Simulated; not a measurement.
# V_O in SrO (Fm-3m), charge −1

Wanted: the geometry of V_O at charge −1 in SrO (Fm-3m), and the states that it brings. We take a cell of 64 host atoms with 1 O taken out.

Program: an electronic-structure code. Level of theory: plane-wave PAW DFT, r2SCAN; relaxation and single points of a defect supercell at fixed charge in a uniform background. Results are calculated unless marked as measured.

### Step 1. Starting point

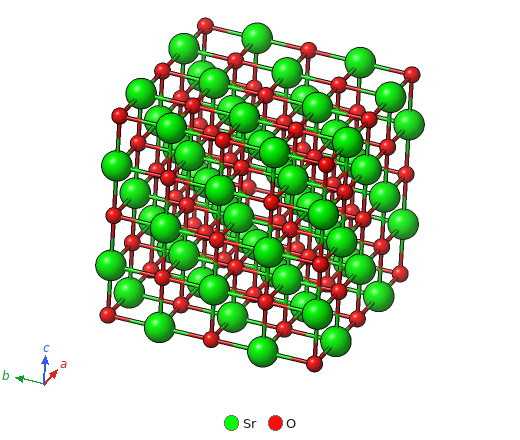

The starting structure, seen from a free direction (strontium green, oxygen red). Some periodic images of atoms are drawn too.

The cell holds 63 atoms: 32 Sr and 31 O. Its edges and angles: a = 10.321 Å, b = 10.321 Å, c = 10.321 Å, α = 90.0°, β = 90.0°, γ = 90.0°. It derives from SrO (space group Fm-3m). Nearest the centre at fractional (0.500, 0.500, 0.500): Sr27 at 2.58 Å, Sr59 at 2.58 Å, Sr58 at 2.58 Å, Sr57 at 2.58 Å, Sr49 at 2.58 Å, Sr42 at 2.58 Å, O23 at 3.65 Å, O16 at 3.65 Å. The cell carries charge −1.

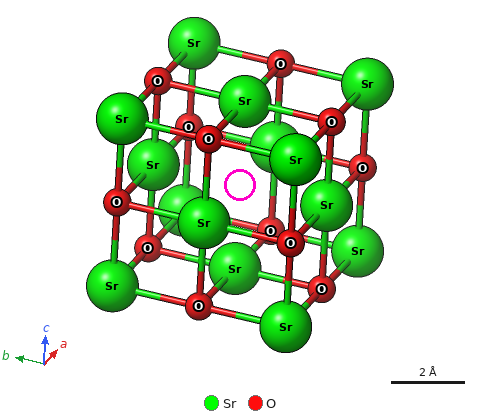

The atoms within 5 Å of the centre. A ring marks the centre wherever it is empty.

Structure file:

```xyz
63
Lattice="10.3205 0.0000 0.0000 0.0000 10.3205 0.0000 0.0000 0.0000 10.3205" Properties=species:S:1:pos:R:3 pbc="T T T"
Sr    0.0000    0.0000    2.5801
Sr    0.0000    2.5801    0.0000
Sr    2.5801    0.0000    0.0000
Sr    2.5801    2.5801    2.5801
O     0.0000    0.0000    0.0000
O     0.0000    2.5801    2.5801
O     2.5801    0.0000    2.5801
O     2.5801    2.5801    0.0000
Sr    0.0000    0.0000    7.7404
Sr    0.0000    2.5801    5.1603
Sr    2.5801    0.0000    5.1603
Sr    2.5801    2.5801    7.7404
O     0.0000    0.0000    5.1603
O     0.0000    2.5801    7.7404
O     2.5801    0.0000    7.7404
O     2.5801    2.5801    5.1603
Sr    0.0000    5.1603    2.5801
Sr    0.0000    7.7404    0.0000
Sr    2.5801    5.1603    0.0000
Sr    2.5801    7.7404    2.5801
O     0.0000    5.1603    0.0000
O     0.0000    7.7404    2.5801
O     2.5801    5.1603    2.5801
O     2.5801    7.7404    0.0000
Sr    0.0000    5.1603    7.7404
Sr    0.0000    7.7404    5.1603
Sr    2.5801    5.1603    5.1603
Sr    2.5801    7.7404    7.7404
O     0.0000    5.1603    5.1603
O     0.0000    7.7404    7.7404
O     2.5801    5.1603    7.7404
O     2.5801    7.7404    5.1603
Sr    5.1603    0.0000    2.5801
Sr    5.1603    2.5801    0.0000
Sr    7.7404    0.0000    0.0000
Sr    7.7404    2.5801    2.5801
O     5.1603    0.0000    0.0000
O     5.1603    2.5801    2.5801
O     7.7404    0.0000    2.5801
O     7.7404    2.5801    0.0000
Sr    5.1603    0.0000    7.7404
Sr    5.1603    2.5801    5.1603
Sr    7.7404    0.0000    5.1603
Sr    7.7404    2.5801    7.7404
O     5.1603    0.0000    5.1603
O     5.1603    2.5801    7.7404
O     7.7404    0.0000    7.7404
O     7.7404    2.5801    5.1603
Sr    5.1603    5.1603    2.5801
Sr    5.1603    7.7404    0.0000
Sr    7.7404    5.1603    0.0000
Sr    7.7404    7.7404    2.5801
O     5.1603    5.1603    0.0000
O     5.1603    7.7404    2.5801
O     7.7404    5.1603    2.5801
O     7.7404    7.7404    0.0000
Sr    5.1603    5.1603    7.7404
Sr    5.1603    7.7404    5.1603
Sr    7.7404    5.1603    5.1603
Sr    7.7404    7.7404    7.7404
O     5.1603    7.7404    7.7404
O     7.7404    5.1603    7.7404
O     7.7404    7.7404    5.1603
```

Known beforehand: the electronic dielectric constant, 3.86, and the static one, 21.43, computed on the host (DFPT, PBEsol, on the r2SCAN cell), and a cell off the functional's own equilibrium shifts the ionic part.

The cell's shortest repeat is 10.3 Å.

The run is spin-polarised, with the moment locked to 1 μB.

### Step 2. Relaxation, r2SCAN

Random displacements of about 0.05 Å break the site symmetry at the start, so that the relaxation can reach a distorted minimum if there is one. Forces are taken at one point at (¼, ¼, ¼). The cell holds 1 electron more than the neutral one, with a uniform background that keeps it neutral on the whole. The electron count is odd, so at least one spin is unpaired; this run locks the moment at 1 μB.

qm1_M1.relax/input.yaml reads:

```yaml
crystal:
  lattice:
    - [5.16027195, 0.0, 0.0]
    - [0.0, 5.16027195, 0.0]
    - [0.0, 0.0, 5.16027195]
  atoms:
    - { symbol: Sr, position: [0.0, 0.0, 0.5] }
    - { symbol: Sr, position: [0.0, 0.5, 0.0] }
    - { symbol: Sr, position: [0.5, 0.0, 0.0] }
    - { symbol: Sr, position: [0.5, 0.5, 0.5] }
    - { symbol: O, position: [0.0, 0.0, 0.0] }
    - { symbol: O, position: [0.0, 0.5, 0.5] }
    - { symbol: O, position: [0.5, 0.0, 0.5] }
    - { symbol: O, position: [0.5, 0.5, 0.0] }
  supercell: [2, 2, 2]
  defects: [{ vacancy: 60 }]
total_charge: -1
basis:
  ecutwfc: 500
  xc_grid: 2
hamiltonian:
  xc: r2scan
  pseudopotentials: { kind: paw, paw: { folder: soft_1 } }
kpoints:
  mp_grid: { grid: [1, 1, 1], shift: [0.25, 0.25, 0.25] }
magnetization:
  spin_polarized: true
  initial_magnetization: 1
  spin_locking: { lock_magnetization: hard }
scf:
  occupations: { method: fixed }
  max_iter: 60
output:
  forces: true
  charged_corrections: { epsilon: 3.86, static_epsilon: 21.43 }
relax:
  f_tol: 0.02
  max_steps: 80
  random_displacement: { amplitude: 0.05, seed: 4724 }
checkpoint:
  write: "../qm1_M1.relax.run"
  compress: false
  write_wavefunctions: true
  write_every: 100000
```

Launch:

```
$ dft run input.yaml --threads 4 --pin off --max-ram 15073MiB --backend cpu --events-out ev --progress --plain --runs-dir out
```

Numbers of over 12 decimals in the logs are rounded to 6 here.

Output:

```text
[... repeated set-up lines and file paths are left out, and long positions are rounded to six places ...]
Warning: This run holds its total moment fixed (magnetization.spin_locking.lock_magnetization: hard) and mixes its density by anderson or broyden (scf.mixing.algorithm, typed or taken by auto). [...]
Engine: dft, aarch64-unknown-linux-gnu
Pseudopotentials: kind: paw
Pseudopotential: Sr, paw, valence charge 10, recommended cutoff 500 eV (meta_gga), soft_1/Sr.paw
Pseudopotential: O, paw, valence charge 6, recommended cutoff 500 eV (meta_gga), soft_1/O.paw
Functional definition: r2SCAN
  parameter k0 = 0.174
  parameter k1 = 0.065
  parameter a1 = 4.9479
  exchange = r2scan_x(k0 = k0, k1 = k1, a1 = a1)
  correlation = r2scan_c
Crystal: 63 atoms, lattice volume = 1099.279 Å³
Basis set: ecut = 500 eV, 28017 PW (Γ), exchange–correlation on 160×160×160 points (8 copies of the dense FFT grid, shifted against one another)
Bands: 317, of which v1, the nominal top of the filled ones, is band 254 counted from 1 (253 counted from 0)
Symmetry: 1 space group operations
k-points: 1
Non-local potential: Sr, projectors of the file, l = 0: 3, l = 1: 2, l = 2: 2
Non-local potential: O, projectors of the file, l = 0: 2, l = 1: 2, l = 2: 1
PAW form: soft (Blöchl's): semilocal exchange-correlation on the pseudo side does not see the compensation charge
PAW frozen core: Sr, regenerated for the run's functional (the file was generated under x = pbe(κ = 0.804, μ = 0.219515), c = pbe(β = 0.066725))
PAW frozen core: O, regenerated for the run's functional (the file was generated under x = pbe(κ = 0.804, μ = 0.219515), c = pbe(β = 0.066725))
PAW one-centre angular grid: Sr, 302 points (default); XC on 160 Gauss nodes
PAW one-centre angular grid: O, 302 points (default); XC on 160 Gauss nodes
Initial density: superposition of atomic densities (chi_scale 0.1, normalization cell, long waves kept (reshape's long-wave potential 0.40 eV rms))
Starting moments: Σ|m| = 1 μB on 63 of 63 sites
Initial wavefunctions: pseudopotential atomic-orbital guess
Functional: x = r2scan, c = r2scan; τ floored in thin density (d = 2e-4 eV/Å³)
SCF iter   1: F=—  HF=-131485.270132 eV  |F-HF|=—  |Δ(HF+E_count)|=         —  Δρ=4.13e-2 (↑4.13e-2 ↓4.06e-2)  dr2=6.78e1  dr2_τ=5.85e-1  dr2_m=2.02e-2  M=1.000 μB ∫|m|=1.028 μB  β_m=1.20  ethr=3.10e-3  ⟨swp⟩=7.0  Hψ=2282  notcnv=0  defer=110
preconditioner: auto → Resta (q_TF=auto, 2.398 Å⁻¹)  ε∞=3.3  [insulator: Δε(μ)=0.115 eV  Ē_g=15.624 eV  n_scr=250 (ndim 8)  ℏωp=23.6 eV  f_vac=0.000  ε∞_Penn≈3.3]
spin=Collinear: Resta preconditioning applied to the charge; magnetization (m = ρ↑ − ρ↓) channel mixes plain (no charge-response kernel on spin).
SCF iter   2: F=—  HF=-131479.137535 eV  |F-HF|=—  |Δ(HF+E_count)|=    6.13e0  Δρ=1.53e-2 (↑1.53e-2 ↓1.53e-2)  dr2=1.29e1  dr2_τ=2.53e-1  dr2_m=1.90e-3  M=1.000 μB ∫|m|=1.118 μB  β_m=1.20  ethr=3.10e-3  ⟨swp⟩=4.5  Hψ=1344  notcnv=0  defer=122  κ⁻¹=1.0e0(r=1)
SCF iter   3: F=—  HF=-131479.389631 eV  |F-HF|=—  |Δ(HF+E_count)|=   2.52e-1  Δρ=9.83e-3 (↑9.77e-3 ↓9.83e-3)  dr2=5.66e0  dr2_τ=4.07e-2  dr2_m=1.24e-3  M=1.000 μB ∫|m|=1.162 μB  β_m=1.20  ethr=2.55e-3  ⟨swp⟩=3.0  Hψ=693  notcnv=0  defer=122  κ⁻¹=3.3e-2(r=2)
SCF iter   4: F=—  HF=-131480.962658 eV  |F-HF|=—  |Δ(HF+E_count)|=    1.57e0  Δρ=3.96e-3 (↑3.96e-3 ↓3.91e-3)  dr2=8.57e-1  dr2_τ=5.87e-3  dr2_m=6.92e-4  M=1.000 μB ∫|m|=1.193 μB  β_m=1.20  ethr=1.12e-3  ⟨swp⟩=5.0  Hψ=1205  notcnv=0  defer=122  κ⁻¹=6.8e-3(r=3)
SCF iter   5: F=—  HF=-131481.086258 eV  |F-HF|=—  |Δ(HF+E_count)|=   1.24e-1  Δρ=2.26e-3 (↑2.22e-3 ↓2.26e-3)  dr2=2.50e-1  dr2_τ=2.32e-3  dr2_m=2.30e-4  M=1.000 μB ∫|m|=1.173 μB  β_m=1.20  ethr=1.69e-4  ⟨swp⟩=2.0  Hψ=686  notcnv=0  defer=123  κ⁻¹=1.6e-3(r=4)
SCF iter   6: F=—  HF=-131481.133527 eV  |F-HF|=—  |Δ(HF+E_count)|=   4.73e-2  Δρ=7.96e-4 (↑7.72e-4 ↓7.96e-4)  dr2=1.88e-2  dr2_τ=3.59e-4  dr2_m=2.51e-4  M=1.000 μB ∫|m|=1.155 μB  β_m=1.20  ethr=4.93e-5  ⟨swp⟩=4.5  Hψ=915  notcnv=0  defer=123  κ⁻¹=1.0e-4(r=5)
SCF iter   7: F=—  HF=-131481.140154 eV  |F-HF|=—  |Δ(HF+E_count)|=   6.63e-3  Δρ=4.07e-4 (↑4.07e-4 ↓3.93e-4)  dr2=5.82e-3  dr2_τ=9.13e-5  dr2_m=5.79e-5  M=1.000 μB ∫|m|=1.167 μB  β_m=1.20  ethr=3.71e-6  ⟨swp⟩=2.5  Hψ=986  notcnv=0  defer=123  κ⁻¹=7.0e-5(r=6)
SCF iter   8: F=—  HF=-131481.139496 eV  |F-HF|=—  |Δ(HF+E_count)|=   6.58e-4  Δρ=1.48e-4 (↑1.48e-4 ↓1.44e-4)  dr2=6.25e-4  dr2_τ=1.74e-5  dr2_m=9.13e-6  M=1.000 μB ∫|m|=1.173 μB  β_m=1.20  ethr=1.15e-6  ⟨swp⟩=3.0  Hψ=966  notcnv=0  defer=123  κ⁻¹=1.7e-5(r=7)
SCF iter   9: F=—  HF=-131481.139925 eV  |F-HF|=—  |Δ(HF+E_count)|=   4.29e-4  Δρ=7.40e-5 (↑7.40e-5 ↓7.02e-5)  dr2=1.47e-4  dr2_τ=3.19e-6  dr2_m=1.47e-6  M=1.000 μB ∫|m|=1.170 μB  β_m=1.20  ethr=1.23e-7  ⟨swp⟩=3.0  Hψ=933  notcnv=0  defer=123  κ⁻¹=1.6e-6(r=8)
SCF iter  10: F=—  HF=-131481.140007 eV  |F-HF|=—  |Δ(HF+E_count)|=   8.25e-5  Δρ=4.03e-5 (↑3.90e-5 ↓4.03e-5)  dr2=3.76e-5  dr2_τ=9.01e-7  dr2_m=5.55e-7  M=1.000 μB ∫|m|=1.169 μB  β_m=1.20  ethr=2.90e-8  ⟨swp⟩=4.0  Hψ=904  notcnv=0  defer=123  κ⁻¹=3.9e-6(r=8)
SCF iter  11: F=—  HF=-131481.140028 eV  |F-HF|=—  |Δ(HF+E_count)|=   2.05e-5  Δρ=1.60e-5 (↑1.43e-5 ↓1.60e-5)  dr2=8.03e-6  dr2_τ=1.27e-7  dr2_m=8.96e-8  M=1.000 μB ∫|m|=1.169 μB  β_m=1.20  ethr=1.97e-9  ⟨swp⟩=6.5  Hψ=2044  notcnv=0  κ⁻¹=9.3e-7(r=8)
SCF iter  12: F=-131481.140031 eV  HF=-131481.140031 eV  |F-HF|=1.70e-7  |Δ(HF+E_count)|=   3.34e-6  Δρ=6.06e-6 (↑6.05e-6 ↓6.06e-6)  dr2=1.59e-6  dr2_τ=2.35e-8  dr2_m=1.93e-8  M=1.000 μB ∫|m|=1.169 μB  ethr=1.58e-9  ⟨swp⟩=6.0  Hψ=1664  notcnv=0
SCF 1 converged in 12 iterations: F = -131481.140031 eV  dr2 = 1.59e-6
  greatest PAW one-centre occupation: 0.989 electrons in one spin orbital (limit 2), on the Sr atom at site 26 (counted from 0), in its partial waves of l = 0
relax step   1: F+E_penalty+E_count = -131481.14003139 eV  Δ(F+E_penalty+E_count) = +0.000e0 eV  max|allowed force component| = 8.589e-1 eV/Å  Δτ_max = 0.0000 Å  (12 SCF iters, dr2 threshold 1.00e-5 eV, accepted)
[... the SCF cycles and remarks between the steps are left out from here to the last step ...]
relax step   2: F+E_penalty+E_count = -131481.33946639 eV  Δ(F+E_penalty+E_count) = -1.994e-1 eV  max|allowed force component| = 1.077e0 eV/Å  Δτ_max = 0.1949 Å  (9 SCF iters, dr2 threshold 4.61e-5 eV, accepted)
relax step   3: F+E_penalty+E_count = -131481.76209728 eV  Δ(F+E_penalty+E_count) = -4.226e-1 eV  max|allowed force component| = 4.312e-2 eV/Å  Δτ_max = 0.0935 Å  (7 SCF iters, dr2 threshold 7.24e-5 eV, accepted)
[...]
SCF iter   4: F=—  HF=-131481.768367 eV  |F-HF|=—  |Δ(HF+E_count)|=   6.09e-5  Δρ=2.70e-5 (↑2.68e-5 ↓2.70e-5)  dr2=3.39e-5  dr2_τ=4.68e-7  dr2_m=8.79e-9  M=1.000 μB ∫|m|=1.164 μB  β_m=1.20  ethr=5.78e-8  ⟨swp⟩=3.0  Hψ=901  notcnv=0  defer=122  κ⁻¹=4.5e-4(r=3)
SCF iter   5: F=—  HF=-131481.764798 eV  |F-HF|=—  |Δ(HF+E_count)|=   3.57e-3  Δρ=1.52e-5 (↑1.52e-5 ↓1.50e-5)  dr2=1.16e-5  dr2_τ=1.19e-7  dr2_m=6.51e-9  M=1.000 μB ∫|m|=1.164 μB  β_m=1.20  ethr=6.69e-9  ⟨swp⟩=3.0  Hψ=962  notcnv=0  defer=116  κ⁻¹=2.9e-4(r=4)
SCF iter   6: F=—  HF=-131481.764801 eV  |F-HF|=—  |Δ(HF+E_count)|=   2.85e-6  Δρ=5.36e-6 (↑5.17e-6 ↓5.36e-6)  dr2=9.80e-7  dr2_τ=2.37e-8  dr2_m=5.09e-9  M=1.000 μB ∫|m|=1.164 μB  β_m=1.20  ethr=2.28e-9  ⟨swp⟩=2.5  Hψ=1018  notcnv=0  defer=116  κ⁻¹=5.0e-5(r=5)
SCF iter   7: F=—  HF=-131481.764802 eV  |F-HF|=—  |Δ(HF+E_count)|=   3.52e-7  Δρ=3.02e-6 (↑2.94e-6 ↓3.02e-6)  dr2=2.19e-7  dr2_τ=6.56e-9  dr2_m=1.16e-9  M=1.000 μB ∫|m|=1.164 μB  β_m=1.20  ethr=1.93e-10  ⟨swp⟩=2.0  Hψ=899  notcnv=0  defer=116  κ⁻¹=8.5e-6(r=6)
SCF iter   8: F=—  HF=-131481.764802 eV  |F-HF|=—  |Δ(HF+E_count)|=   1.25e-7  Δρ=1.42e-6 (↑1.42e-6 ↓1.37e-6)  dr2=3.99e-8  dr2_τ=1.59e-9  dr2_m=5.98e-10  M=1.000 μB ∫|m|=1.164 μB  β_m=1.20  ethr=1.97e-11  ⟨swp⟩=5.0  Hψ=1755  notcnv=0  κ⁻¹=2.0e-6(r=7)
SCF iter   9: F=-131481.764802 eV  HF=-131481.764802 eV  |F-HF|=3.03e-9  |Δ(HF+E_count)|=   2.07e-8  Δρ=5.71e-7 (↑5.62e-7 ↓5.71e-7)  dr2=8.19e-9  dr2_τ=1.83e-10  dr2_m=9.18e-11  M=1.000 μB ∫|m|=1.164 μB  ethr=7.87e-12  ⟨swp⟩=4.0  Hψ=1586  notcnv=0
SCF 5 converged in 9 iterations: F = -131481.764802 eV  dr2 = 8.19e-9
relax step   5: F+E_penalty+E_count = -131481.76480173 eV  Δ(F+E_penalty+E_count) = -2.699e-3 eV  max|allowed force component| = 9.316e-3 eV/Å  Δτ_max = 0.0107 Å  (9 SCF iters, accepted)
NSCF: frozen V_eff on 1 k-points
the band table was solved once a step of the walk had ended and its energy, with any forces and stress, was formed, with the checks that follow a solve (3173 applications of the Hamiltonian). They found nothing against the state; [...]
iter 1 solved again at ethr=1.68e-12 eV; its pass at ethr=3.10e-3 eV (dr2=8.53e-9 eV) is discarded
SCF iter   1: F=—  HF=-131481.764802 eV  |F-HF|=—  |Δ(HF+E_count)|=         —  Δρ=5.70e-7 (↑5.61e-7 ↓5.70e-7)  dr2=8.21e-9  dr2_τ=1.82e-10  dr2_m=9.15e-11  M=1.000 μB ∫|m|=1.164 μB  β_m=1.20  ethr=1.68e-12  ⟨swp⟩=2.0  Hψ=2246  notcnv=0
SCF iter   2: F=-131481.764802 eV  HF=-131481.764802 eV  |F-HF|=2.47e-9  |Δ(HF+E_count)|=   1.46e-9  Δρ=4.13e-7 (↑4.13e-7 ↓4.09e-7)  dr2=4.66e-9  dr2_τ=9.45e-11  dr2_m=6.15e-12  M=1.000 μB ∫|m|=1.164 μB  ethr=1.62e-12  ⟨swp⟩=2.0  Hψ=1085  notcnv=0
SCF 6 converged in 2 iterations: F = -131481.764802 eV  dr2 = 4.66e-9
NSCF: frozen V_eff on 1 k-points
the band table was solved once a step of the walk had ended and its energy, with any forces and stress, was formed, with the checks that follow a solve (2043 applications of the Hamiltonian). They found nothing against the state; [...]
SCF converged after 2 iterations
Stability not checked: this state was not tested for a lower state beside it, because the mixer in use, unlike msr1, does not test its closes by its own steps (another_mixer; see scf.mixing.algorithm and scf.lower_state_search)
Magnetization: 1.0000 μB (254.0000 up, 253.0000 down)
Absolute magnetization: 1.1580 μB (∫|ρ↑−ρ↓|, with the PAW one-centre terms)
Spin contamination: 0.0018 ħ² per cell (⟨S²⟩ above its minimum at these occupations)
Per-site moments (μB) at R_I (Å): [(0.00727691, 1.063116), (0.00728036, 1.063069), (0.00727983, 1.062490), [... 60 left out ...]
Free energy (F): -131481.764802 eV
Harris-Foulkes:  -131481.764802 eV  (|F-HF|=2.47e-9)
Internal energy: -131481.764802 eV  (E = F + TS)
E sigma→0 (E₀):  -131481.764802 eV
Fermi energy:    11.627487 (↑ 11.627487, ↓ 10.664128) eV
--- Per-component energies (eV) ---
  E_band       = -2313.038839
  E_kinetic    = 12827.439859
  E_local      = -28573.795433  (includes V_loc(G=0)·N_el)
  E_nonlocal   = 9046.665808
  E_hartree    = 7697.387329
  E_xc         = -7554.943748
  E_vxc        = -8733.366040  (∫ρ·V_xc dr)
  E_paw        = -91878.042167  (= ΣΔE_a)
  E_vpaw       = -2774.022503  (= ΣTr[D̂ρ^β])
  E_aug_tail   = 0.008688  (compensation charges beyond the density's cutoff)
  E_vtau       = 499.255881  (kinetic-family band-sum trace: ∫τ·v_τ [+ j·A + Jᵃ·Aᵃ] dr)
  E_ewald      = -33040.821804
  E_core_change = -5.663333  (= ΣΔE_core)
  E_smearing   = -0.000000  (= −TS)
  E_closure    = -0.000000  (closes the sum)
  E_deformation_potential = -18.491782  (in the stress; not in F)
  Σ components = -131481.764802   (vs F -131481.764802, Δ=0.00e0)
--- Forces (eV/Å), atoms counted from 1 ---
  atom   1  Sr    -0.00142838    -0.00004670    -0.00285562
  atom   2  Sr    -0.00099943    -0.00018491    -0.00066520
  [... 13 atoms left out ...]
  atom  16  O     -0.00291954    -0.00058654    -0.00643719
  [... 6 atoms left out ...]
  atom  23  O     -0.00226343    -0.00259758    -0.00169034
  [... 3 atoms left out ...]
  atom  27  Sr     0.00310717     0.00220303     0.00044802
  [... 14 atoms left out ...]
  atom  42  Sr     0.00024246     0.00059644    -0.00064896
  [... 3 atoms left out ...]
  atom  46  O      0.00165879    -0.00346388     0.00456761
  [... 1 atom left out ...]
  atom  48  O      0.00256526    -0.00680983    -0.00286875
  atom  49  Sr     0.00185210     0.00269064     0.00195608
  [... 7 atoms left out ...]
  atom  57  Sr    -0.00361104     0.00392295    -0.00183242
  atom  58  Sr    -0.00270443    -0.00503111    -0.00076540
  atom  59  Sr    -0.00057767    -0.00045881    -0.00422738
  [... 4 atoms left out ...]
  max |Σ_I F_I| component: 6.57e-2 eV/Å
--- Charged-cell corrections in eV (Makov–Payne, q = -1.000 e, ε = 21.430) ---
  F (periodic)     = -131481.764802  (uncorrected; the corrections below are reported, never added to it)
  E_corr1          = +0.092364  (monopole, q²α_M/2εL)
  F Makov-Payne    = -131481.672438  (F + E_corr1; no measured alignment; for a localised charge, not one spread in a band: unchecked)
  no potential alignment in this run, which stands beside a crystal: run the host's input off dft write-host-input, and read the two finished runs by dft place-levels (neither reads a slab, a wire or a sheet, whose cell leaves a vacuum)
--- Band table (eV) ---
  k-point 0 ↑: bands = ["-25.9177", "-25.8760", "-25.8727", "-25.8725", [... 309 left out ...] "15.4213", "15.5260", "15.5425", "15.5428"]
  k-point 0 ↓: bands = ["-25.9087", "-25.8668", "-25.8638", "-25.8636", [... 309 left out ...] "15.4508", "15.5583", "15.5721", "15.5724"]
--- Relaxed structure (5 steps of the walk, 5 accepted, 0 SCFs on fresh bases) ---
  F+E_penalty+E_count = -131481.76480173 eV   max|allowed force component| = 9.316e-3 eV/Å
  atoms:
    - { symbol: Sr, position: [-0.000315, -1.9727046854010244e-5, 0.249222] }
    - { symbol: Sr, position: [-0.000319, 0.249639, -0.000458] }
    [... 13 atoms left out ...]
    - { symbol: O, position: [0.248070, 0.248336, 0.500062] }
    [... 6 atoms left out ...]
    - { symbol: O, position: [0.248039, 0.500444, 0.247911] }
    [... 3 atoms left out ...]
    - { symbol: Sr, position: [0.242904, 0.499893, 0.499475] }
    [... 14 atoms left out ...]
    - { symbol: Sr, position: [0.499587, 0.243249, 0.499446] }
    [... 3 atoms left out ...]
    - { symbol: O, position: [0.499615, 0.248907, 0.750597] }
    [... 1 atom left out ...]
    - { symbol: O, position: [0.750748, 0.248980, 0.499609] }
    - { symbol: Sr, position: [0.499547, 0.499883, 0.242794] }
    [... 7 atoms left out ...]
    - { symbol: Sr, position: [0.499831, 0.500012, 0.756338] }
    - { symbol: Sr, position: [0.499828, 0.756811, 0.499650] }
    - { symbol: Sr, position: [0.756462, 0.500099, 0.499681] }
    [... 4 atoms left out ...]
```

It took 5.2 min on 4 threads of Arm Neoverse V2, shared host; peak memory 4.9 GiB.

(Continued in part 2 of 2.)

[Logs are printed without paths, hosts, clocks, repeated set-up lines and the standing remarks that a program may print on its own settings, such as how far it seeks lower states.]

[Hosts, paths, dates, database ids (printed as entryN), source tags and the programs' standing remarks are cut or masked in the printed files.]

[A defect's name tells the site on which it was built; relaxed atoms can leave that site.]

[For some hosts the program warned that the k-mesh of the response run may be too coarse for force constants and the static dielectric constant; such warnings are not shown here.]
